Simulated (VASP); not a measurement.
# MnS (Browneite): accuracy against cost in the precision settings and k-mesh, part 2 of 3

How sensitive are energy and pressure of MnS (Browneite) to the precision settings and k-mesh? The series runs use LDA. The start is a cell from a database of measured crystal structures.

VASP 6.6.1; LDA, spin-polarised from a ferromagnetic start (one magnetic atom a cell); plane waves and PAW (Mn_pv, S).

Still holding for the runs below: The cell holds one magnetic atom, so no antiferromagnetic order fits into it.

So far. Step 4 (Precision settings: PREC = Normal): Against the first of the series the energy moves by +0.52 meV an atom and the pressure by +0.13 GPa, after 15 cycles in 5.2 s. Step 5 (Precision settings: PREC = Single): Against the first of the series the energy moves by -0.16 meV an atom and the pressure by +0.15 GPa, after 15 cycles in 10 s.

### 6. Precision settings: PREC = Accurate

The input, INCAR:

```
SYSTEM = MnS
PREC = Accurate
ENCUT = 400
EDIFF = 1E-06
NELM = 100
ISMEAR = -1
SIGMA = 0.05
LREAL = .FALSE.
ALGO = Normal
GGA = CA
NBANDS = 19
ISPIN = 2
MAGMOM = 4 0
LMAXMIX = 4
LORBIT = 11
LWAVE = .FALSE.
LCHARG = .FALSE.
KPAR = 2
ISIF = 2
```

The input, POSCAR:

```
MnS
1.0
    0.0000000000      2.8000000000      2.8000000000
    2.8000000000      0.0000000000      2.8000000000
    2.8000000000      2.8000000000      0.0000000000
Mn S
1 1
Direct
    0.0000000000      0.0000000000      0.0000000000
    0.2500000000      0.2500000000      0.2500000000
```

The input, KPOINTS:

```
Automatic mesh
0
Gamma
6 6 6
0 0 0
```

PAW data sets: Mn_pv and S (PBE family, release 64).

On the command line:

```bash
$ mpirun -np 2 vasp_std
```

The program printed:

```text
[... set-up lines as in an earlier step ...]
 entering main loop
       N       E                     dE             d eps       ncg     rms          rms(c)
DAV:   1     0.120098919303E+03    0.12010E+03   -0.91242E+03  1296   0.808E+02
DAV:   2    -0.933162894228E+01   -0.12943E+03   -0.12214E+03  1276   0.243E+02
DAV:   3    -0.161584287072E+02   -0.68268E+01   -0.67352E+01  1444   0.614E+01
DAV:   4    -0.162488790848E+02   -0.90450E-01   -0.90401E-01  1379   0.733E+00
[...]
DAV:  13    -0.148720395968E+02    0.19888E-05   -0.85252E-06  1329   0.332E-02    0.557E-02
DAV:  14    -0.148720499955E+02   -0.10399E-04   -0.80112E-06  1323   0.358E-02    0.799E-03
DAV:  15    -0.148720503049E+02   -0.30943E-06   -0.10192E-06   949   0.734E-03
   1 F= -.14872050E+02 E0= -.14866210E+02  d E =-.116803E-01  mag=     4.6872
```

Run time: 11 s. Hardware: 2 MPI ranks of Intel Xeon Platinum 8259CL at 2.50GHz (Skylake/Cascade Lake), shared host; peak memory 0.28 GiB.

OUTCAR, selected parts (step 6):

```text
  Total       -1.8516917     -1.8516917     -1.8516917     -0.0000000      0.0000000      0.0000000
  in kB      -67.5733079    -67.5733079    -67.5733079     -0.0000000      0.0000000      0.0000000
  external PRESSURE =     -67.5733079 kB  Pullay stress =       0.0000000 kB

 POSITION                                       TOTAL-FORCE (eV/Angst)
 -----------------------------------------------------------------------------------
      0.00000      0.00000      0.00000         0.000000      0.000000      0.000000
      1.40000      1.40000      1.40000        -0.000000     -0.000000     -0.000000
 -----------------------------------------------------------------------------------
    total drift:                                0.000001      0.000001      0.000000

  FREE ENERGIE OF THE ION-ELECTRON SYSTEM (eV)
  ---------------------------------------------------
  free  energy   TOTEN  =       -14.8720503049 eV

  energy  without entropy=      -14.8603699822  energy(sigma->0) =      -14.86621014

[... 3 parts as in an earlier step ...]

[... 1 further part left out ...]
[key lines of the parts left out:]
E-fermi :   3.9674
```

Against the first of the series the energy moves by +0.46 meV an atom and the pressure by +0.12 GPa, after 15 cycles in 11 s.

### 7. Precision settings: LREAL = Auto

INCAR: that of step 6 with these lines changed.

```diff
@@ -7,3 +7,3 @@
 SIGMA = 0.05
-LREAL = .FALSE.
+LREAL = Auto
 ALGO = Normal
```

POSCAR is that of step 6.

KPOINTS is that of step 6.

On the command line:

```bash
$ mpirun -np 2 vasp_std
```

The program printed:

```text
[banner, memory and clock lines left out]
running    2 mpi-ranks, on    1 nodes
[...]
|                                                                             |
|               ----> ADVICE to this user running VASP <----                  |
|                                                                             |
|     You have a (more or less) 'small supercell' and for smaller cells       |
|     it is recommended to use the reciprocal-space projection scheme!        |
|     The real-space optimization is not efficient for small cells and it     |
|     is also less accurate ...                                               |
|     Therefore, set LREAL=.FALSE. in the INCAR file.                         |
|                                                                             |

 [... a notice as in an earlier step ...]

 LDA part: xc-table for (Slater(with rela. corr.)+CA(PZ))
 , standard interpolation
 POSCAR, INCAR and KPOINTS ok, starting setup
[...]
entering main loop
       N       E                     dE             d eps       ncg     rms          rms(c)
DAV:   1     0.120097437313E+03    0.12010E+03   -0.91242E+03  1296   0.808E+02
DAV:   2    -0.933259468023E+01   -0.12943E+03   -0.12214E+03  1276   0.243E+02
DAV:   3    -0.161591889450E+02   -0.68266E+01   -0.67350E+01  1444   0.614E+01
DAV:   4    -0.162496394664E+02   -0.90451E-01   -0.90401E-01  1379   0.733E+00
[...]
DAV:  13    -0.148728649087E+02    0.20319E-05   -0.85512E-06  1329   0.333E-02    0.558E-02
DAV:  14    -0.148728753286E+02   -0.10420E-04   -0.80213E-06  1323   0.359E-02    0.798E-03
DAV:  15    -0.148728756369E+02   -0.30824E-06   -0.10201E-06   949   0.733E-03
   1 F= -.14872876E+02 E0= -.14867037E+02  d E =-.116775E-01  mag=     4.6873
```

The job ended after 18 s (2 MPI ranks; peak memory 0.29 GiB; 35 s of CPU time).

From OUTCAR (step 7):

```text
  Total       -1.8467521     -1.8467521     -1.8467521     -0.0000000     -0.0000000      0.0000000
  in kB      -67.3930455    -67.3930455    -67.3930455     -0.0000000     -0.0000000      0.0000000
  external PRESSURE =     -67.3930455 kB  Pullay stress =       0.0000000 kB

 POSITION                                       TOTAL-FORCE (eV/Angst)
 -----------------------------------------------------------------------------------
      0.00000      0.00000      0.00000        -0.000000     -0.000000     -0.000000
      1.40000      1.40000      1.40000         0.000000      0.000000      0.000000
 -----------------------------------------------------------------------------------
    total drift:                                0.000001      0.000001      0.000000

  FREE ENERGIE OF THE ION-ELECTRON SYSTEM (eV)
  ---------------------------------------------------
  free  energy   TOTEN  =       -14.8728756369 eV

  energy  without entropy=      -14.8611981495  energy(sigma->0) =      -14.86703689

 magnetization (x)
# of ion       s       p       d       tot
------------------------------------------
    1        0.043   0.057   4.041   4.141
    2        0.010   0.067   0.000   0.077
--------------------------------------------------
tot          0.053   0.124   4.041   4.218

[... 2 parts as in an earlier step ...]

[... 1 further part left out ...]
[key lines of the parts left out:]
E-fermi :   3.9675
```

Against PREC = Accurate, on which this run builds, the energy moves by -0.41 meV an atom and the pressure by +0.02 GPa, after 15 cycles in 18 s.

### 8. Precision settings: ADDGRID on

INCAR: that of step 7 with these lines changed.

```diff
@@ -7,3 +7,3 @@
 SIGMA = 0.05
-LREAL = Auto
+LREAL = .FALSE.
 ALGO = Normal
@@ -19 +19,2 @@
 ISIF = 2
+ADDGRID = .TRUE.
```

POSCAR is that of step 7.

KPOINTS is that of step 7.

On the command line:

```bash
$ mpirun -np 2 vasp_std
```

The program printed:

```text
[... set-up lines as in an earlier step ...]
 entering main loop
       N       E                     dE             d eps       ncg     rms          rms(c)
DAV:   1     0.120098914041E+03    0.12010E+03   -0.91242E+03  1296   0.808E+02
DAV:   2    -0.933163472705E+01   -0.12943E+03   -0.12214E+03  1276   0.243E+02
DAV:   3    -0.161584341419E+02   -0.68268E+01   -0.67352E+01  1444   0.614E+01
DAV:   4    -0.162488845151E+02   -0.90450E-01   -0.90401E-01  1379   0.733E+00
[...]
DAV:  13    -0.148720465455E+02    0.19883E-05   -0.85251E-06  1329   0.332E-02    0.557E-02
DAV:  14    -0.148720569445E+02   -0.10399E-04   -0.80111E-06  1323   0.358E-02    0.801E-03
DAV:  15    -0.148720572540E+02   -0.30945E-06   -0.10192E-06   949   0.734E-03
   1 F= -.14872057E+02 E0= -.14866217E+02  d E =-.116803E-01  mag=     4.6872
```

The job ended after 17 s (2 MPI ranks; peak memory 0.39 GiB).

OUTCAR, selected parts (step 8):

```text
  Total       -1.8523016     -1.8523016     -1.8523016      0.0000000     -0.0000000      0.0000000
  in kB      -67.5955647    -67.5955647    -67.5955647      0.0000000     -0.0000000      0.0000000
  external PRESSURE =     -67.5955647 kB  Pullay stress =       0.0000000 kB

 POSITION                                       TOTAL-FORCE (eV/Angst)
 -----------------------------------------------------------------------------------
      0.00000      0.00000      0.00000         0.000000      0.000000      0.000000
      1.40000      1.40000      1.40000        -0.000000     -0.000000     -0.000000
 -----------------------------------------------------------------------------------
    total drift:                                0.000000      0.000000      0.000000

  FREE ENERGIE OF THE ION-ELECTRON SYSTEM (eV)
  ---------------------------------------------------
  free  energy   TOTEN  =       -14.8720572540 eV

  energy  without entropy=      -14.8603769441  energy(sigma->0) =      -14.86621710

[... 3 parts as in an earlier step ...]

[... 1 further part left out ...]
[key lines of the parts left out:]
E-fermi :   3.9674
```

Against PREC = Accurate, on which this run builds, the energy stays within 0.01 meV an atom and the pressure within 0.01 GPa, after 15 cycles in 17 s.

### 9. Precision settings: LASPH on

INCAR: that of step 8 with these lines changed.

```diff
@@ -19,2 +19,2 @@
 ISIF = 2
-ADDGRID = .TRUE.
+LASPH = .TRUE.
```

POSCAR is that of step 8.

KPOINTS is that of step 8.

On the command line:

```bash
$ mpirun -np 2 vasp_std
```

The program printed:

```text
[... set-up lines as in an earlier step ...]
 entering main loop
       N       E                     dE             d eps       ncg     rms          rms(c)
[... 1 cycle as in an earlier step ...]
DAV:   2    -0.933162894230E+01   -0.12943E+03   -0.12214E+03  1276   0.243E+02
DAV:   3    -0.161584287073E+02   -0.68268E+01   -0.67352E+01  1444   0.614E+01
DAV:   4    -0.162488790845E+02   -0.90450E-01   -0.90401E-01  1379   0.733E+00
DAV:   5    -0.162504125255E+02   -0.15334E-02   -0.15334E-02  1370   0.995E-01    0.104E+01
[...]
DAV:  13    -0.148720215584E+02    0.20034E-05   -0.85360E-06  1329   0.332E-02    0.557E-02
DAV:  14    -0.148720319680E+02   -0.10410E-04   -0.80142E-06  1323   0.358E-02    0.798E-03
DAV:  15    -0.148720322762E+02   -0.30823E-06   -0.10198E-06   949   0.733E-03
   1 F= -.14872032E+02 E0= -.14866192E+02  d E =-.116805E-01  mag=     4.6872
```

Run time: 11 s. Hardware: 2 MPI ranks; peak memory 0.29 GiB.

From OUTCAR (step 9):

```text
  Total       -1.8516730     -1.8516730     -1.8516730     -0.0000000      0.0000000      0.0000000
  in kB      -67.5726252    -67.5726252    -67.5726252     -0.0000000      0.0000000      0.0000000
  external PRESSURE =     -67.5726252 kB  Pullay stress =       0.0000000 kB

  FREE ENERGIE OF THE ION-ELECTRON SYSTEM (eV)
  ---------------------------------------------------
  free  energy   TOTEN  =       -14.8720322762 eV

  energy  without entropy=      -14.8603517912  energy(sigma->0) =      -14.86619203

[... 4 parts as in an earlier step ...]

[... 1 further part left out ...]
[key lines of the parts left out:]
E-fermi :   3.9674
```

Against PREC = Accurate, on which this run builds, the energy moves by +0.01 meV an atom while the pressure stays within 0.01 GPa, after 15 cycles in 11 s.

### 10. The precision settings series as a table

This step: convergence of LDA results with the precision; plane waves and PAW (VASP 6.6.1).

No new run; the numbers come from the runs before.

Differences are taken from the run with PREC = Normal. Results of the series, by row:

| setting | status | energy less the reference (meV/atom) | pressure (GPa) | moment (μB) | SCF cycles | wall time (s) |
| --- | --- | --- | --- | --- | --- | --- |
| PREC = Low | converged | -0.5174 | -6.881 | 4.688 | 15 | 4.8 |
| PREC = Medium | converged | 0.04852 | -6.8 | 4.688 | 15 | 4.8 |
| PREC = Normal | converged | 0 | -6.752 | 4.688 | 15 | 5.2 |
| PREC = Single | converged | -0.6812 | -6.726 | 4.688 | 15 | 10 |
| PREC = Accurate | converged | -0.05983 | -6.757 | 4.688 | 15 | 10.6 |
| LREAL = Auto | converged | -0.4732 | -6.739 | 4.688 | 15 | 18 |
| ADDGRID = .TRUE. | converged | -0.06331 | -6.76 | 4.688 | 15 | 17.4 |
| LASPH = .TRUE. | converged | -0.05078 | -6.757 | 4.688 | 15 | 11.2 |

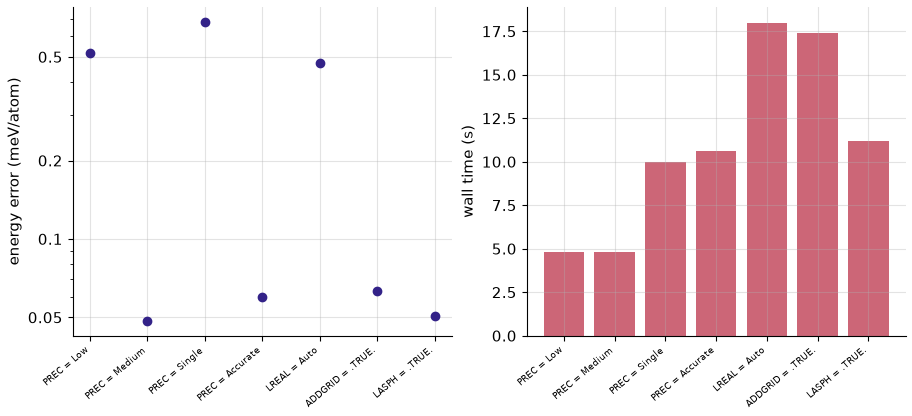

The energy error in size, against the reference run (errors under 0.01 are drawn at 0.01), and the wall time by setting.

### 11. K-mesh: 2 2 2

This step: LDA, spin-polarised from a ferromagnetic start (one magnetic atom a cell); plane waves and PAW (Mn_pv, S) (VASP 6.6.1).

The sum over the zone converges with the mesh, fast for insulators and slowly for metals.

INCAR: that of step 9 with these lines changed.

```diff
@@ -17,4 +17,3 @@
 LCHARG = .FALSE.
-KPAR = 2
+NCORE = 2
 ISIF = 2
-LASPH = .TRUE.
```

POSCAR is that of step 9.

The input, KPOINTS:

```
Automatic mesh
0
Gamma
2 2 2
0 0 0
```

On the command line:

```bash
$ mpirun -np 2 vasp_std
```

The program printed:

```text
[banner, memory and clock lines left out]
running    2 mpi-ranks, on    1 nodes
 distrk:  each k-point on    2 cores,    1 groups
 distr:  one band on    2 cores,    1 groups

 POSCAR found type information on POSCAR MnS
 POSCAR found :  2 types and       2 ions
 [... a notice as in an earlier step ...]

 LDA part: xc-table for (Slater(with rela. corr.)+CA(PZ))
 , standard interpolation
 POSCAR, INCAR and KPOINTS ok, starting setup
 FFT: planning ... GRIDC
 FFT: planning ... GRID_SOFT
 FFT: planning ... GRID
 WAVECAR not read
 entering main loop
       N       E                     dE             d eps       ncg     rms          rms(c)
DAV:   1     0.139468800764E+03    0.13947E+03   -0.89725E+03   228   0.820E+02
DAV:   2    -0.837488095325E+01   -0.14784E+03   -0.13979E+03   237   0.259E+02
DAV:   3    -0.160727115985E+02   -0.76978E+01   -0.75851E+01   279   0.645E+01
DAV:   4    -0.161715274714E+02   -0.98816E-01   -0.98748E-01   246   0.774E+00
DAV:   5    -0.161731663280E+02   -0.16389E-02   -0.16388E-02   268   0.104E+00    0.111E+01
DAV:   6    -0.153352104750E+02    0.83796E+00   -0.12711E+01   246   0.383E+01    0.134E+01
DAV:   7    -0.145461372968E+02    0.78907E+00   -0.36362E+00   246   0.252E+01    0.595E+00
DAV:   8    -0.145621858086E+02   -0.16049E-01   -0.14880E-01   252   0.339E+00    0.306E+00
DAV:   9    -0.145280283378E+02    0.34157E-01   -0.13394E-01   275   0.375E+00    0.187E+00
DAV:  10    -0.145401283152E+02   -0.12100E-01   -0.30978E-02   234   0.160E+00    0.880E-01
DAV:  11    -0.145396472086E+02    0.48111E-03   -0.43379E-03   277   0.619E-01    0.303E-01
DAV:  12    -0.145398014804E+02   -0.15427E-03   -0.22150E-03   288   0.341E-01    0.129E-01
DAV:  13    -0.145398039746E+02   -0.24942E-05   -0.14091E-04   277   0.791E-02    0.104E-01
DAV:  14    -0.145398110970E+02   -0.71225E-05   -0.28797E-05   239   0.427E-02    0.331E-02
DAV:  15    -0.145398125732E+02   -0.14761E-05   -0.51111E-06   237   0.177E-02    0.193E-02
DAV:  16    -0.145398122165E+02    0.35664E-06   -0.14721E-06   146   0.102E-02
   1 F= -.14539812E+02 E0= -.14539740E+02  d E =-.145241E-03  mag=     4.2498
```

It took 3.4 s on 2 MPI ranks; peak memory 0.24 GiB.

OUTCAR, selected parts (step 11):

```text
   k-points           NKPTS =      3   k-points in BZ     NKDIM =      3   number of bands    NBANDS=     19

   NELECT =      19.0000    total number of electrons

 E-fermi :   4.1147

 spin component 1
 k-point     1 :       0.0000    0.0000    0.0000
  band No.  band energies     occupation
    ...
      5      -0.5073      1.00000
      6      -0.5073      1.00000
      7      -0.5073      1.00000
      8       1.2915      1.00000
      9       1.2915      1.00000
     10       4.6109      0.00005
     11       4.6109      0.00005
     12       4.6109      0.00005
     13       5.1817      0.00000
     14      10.0942      0.00000
    ...

 k-point     2 :       0.5000    0.0000    0.0000
  band No.  band energies     occupation
    ...
      8       1.4105      1.00000
      9       1.4105      1.00000
     10       1.6613      1.00000
     11       3.5958      0.99997
     12       3.5958      0.99997
     13       7.1505      0.00000
     14      10.5511      0.00000
     15      10.5511      0.00000
     16      11.0695      0.00000
     17      15.0938      0.00000
    ...

  Total       -2.8778532     -2.8778532     -2.8778532      0.0000000      0.0000000      0.0000000
  in kB     -105.0207524   -105.0207524   -105.0207524      0.0000000      0.0000000      0.0000000
  external PRESSURE =    -105.0207524 kB  Pullay stress =       0.0000000 kB

 POSITION                                       TOTAL-FORCE (eV/Angst)
 -----------------------------------------------------------------------------------
      0.00000      0.00000      0.00000         0.000000      0.000000      0.000000
      1.40000      1.40000      1.40000        -0.000000     -0.000000     -0.000000
 -----------------------------------------------------------------------------------
    total drift:                                0.000001      0.000001      0.000001

  FREE ENERGIE OF THE ION-ELECTRON SYSTEM (eV)
  ---------------------------------------------------
  free  energy   TOTEN  =       -14.5398122165 eV

  energy  without entropy=      -14.5396669754  energy(sigma->0) =      -14.53973960

 magnetization (x)
# of ion       s       p       d       tot
------------------------------------------
    1        0.040   0.044   3.760   3.844
    2       -0.003   0.068   0.000   0.065
--------------------------------------------------
tot          0.037   0.112   3.760   3.909

[... 5 parts as in an earlier step ...]

[... 10 further parts left out ...]
```

This step gave:

```
SCF cycles                                        : 16
irreducible k-points                              : 3
free energy (TOTEN)                               : -14.54 eV
energy at zero smearing                           : -14.54 eV
Fermi energy                                      : 4.115 eV
pressure                                          : -10.50 GPa
moment of the cell, from the last line of the log : 4.250 μB
```

Spin moment in the PAW sphere by atom:

| atom | spin moment in the PAW sphere (μB) |
| --- | --- |
| Mn1 | 3.84 |
| S2 | 0.07 |

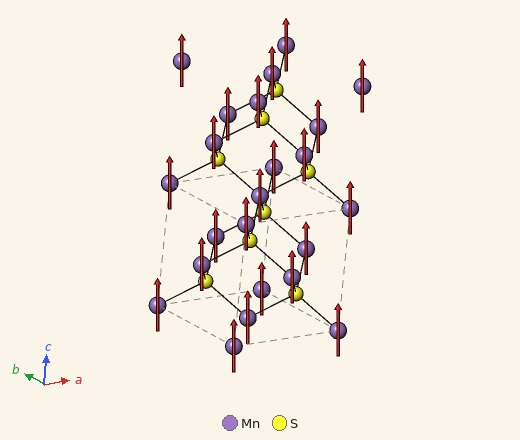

Spin moment in the PAW sphere as arrows, the longest 3.84 μB. Up and down stand for the sign. Arrows give size and sign along the axis of quantisation, drawn up and down the page. Bonds to atoms that aren't drawn are left out. 1×1×2 conventional cells are drawn. Some periodic images of atoms are drawn too.

The series starts at -7.2699 eV an atom and -10.50 GPa, after 16 cycles in 3.4 s.

### 12. K-mesh: 3 3 3

INCAR: that of step 11 with these lines changed.

```diff
@@ -17,3 +17,3 @@
 LCHARG = .FALSE.
-NCORE = 2
+KPAR = 2
 ISIF = 2
```

POSCAR is that of step 11.

The input, KPOINTS:

```
Automatic mesh
0
Gamma
3 3 3
0 0 0
```

On the command line:

```bash
$ mpirun -np 2 vasp_std
```

The program printed:

```text
[... set-up lines as in an earlier step ...]
 entering main loop
       N       E                     dE             d eps       ncg     rms          rms(c)
DAV:   1     0.128714367545E+03    0.12871E+03   -0.89986E+03   312   0.818E+02
DAV:   2    -0.920267113192E+01   -0.13792E+03   -0.13001E+03   318   0.249E+02
DAV:   3    -0.161002753693E+02   -0.68976E+01   -0.68063E+01   345   0.623E+01
DAV:   4    -0.161902035698E+02   -0.89928E-01   -0.89861E-01   334   0.743E+00
[...]
DAV:  14    -0.148038276559E+02   -0.19732E-04   -0.33116E-05   353   0.699E-02    0.371E-02
DAV:  15    -0.148038374052E+02   -0.97493E-05   -0.13895E-05   357   0.265E-02    0.129E-02
DAV:  16    -0.148038382956E+02   -0.89046E-06   -0.29407E-06   334   0.128E-02
   1 F= -.14803838E+02 E0= -.14794004E+02  d E =-.196689E-01  mag=     4.7335
```

It took 4.4 s on 2 MPI ranks; peak memory 0.27 GiB; 7.9 s of CPU time.

Parts of OUTCAR (step 12):

```text
  Total       -1.6596446     -1.6596446     -1.6596446     -0.0000000     -0.0000000     -0.0000000
  in kB      -60.5649816    -60.5649816    -60.5649816     -0.0000000     -0.0000000     -0.0000000
  external PRESSURE =     -60.5649816 kB  Pullay stress =       0.0000000 kB

 POSITION                                       TOTAL-FORCE (eV/Angst)
 -----------------------------------------------------------------------------------
      0.00000      0.00000      0.00000         0.000000      0.000000      0.000000
      1.40000      1.40000      1.40000        -0.000000     -0.000000      0.000000
 -----------------------------------------------------------------------------------
    total drift:                                0.000000      0.000000      0.000000

  FREE ENERGIE OF THE ION-ELECTRON SYSTEM (eV)
  ---------------------------------------------------
  free  energy   TOTEN  =       -14.8038382956 eV

  energy  without entropy=      -14.7841694125  energy(sigma->0) =      -14.79400385

 magnetization (x)
# of ion       s       p       d       tot
------------------------------------------
    1        0.038   0.061   4.051   4.150
    2        0.006   0.094   0.000   0.100
--------------------------------------------------
tot          0.043   0.155   4.051   4.250

[... 1 part as in an earlier step ...]

[... 2 further parts left out ...]
[key lines of the parts left out:]
E-fermi :   4.0005
```

Against the run before the energy moves by -127.13 meV an atom and the pressure by +4.45 GPa, after 16 cycles in 4.4 s.

[end of part 2 of 3]

[Lines on the potential files, build, host, timing and source positions are cut from VASP's logs without a mark.]

[Logs are printed without paths, hosts, clocks, repeated set-up lines and the standing remarks that a program may print on its own settings, such as how far it seeks lower states.]

[Hosts, paths, dates, database ids (printed as entryN), source tags and the programs' standing remarks are cut or masked in the printed files.]

[A measured line is paired with the nearest computed mode of its activity, which favours agreement.]

[In band tables of VASP the shares of atoms and orbitals are scaled to a sum of 1 inside the atoms' spheres.]
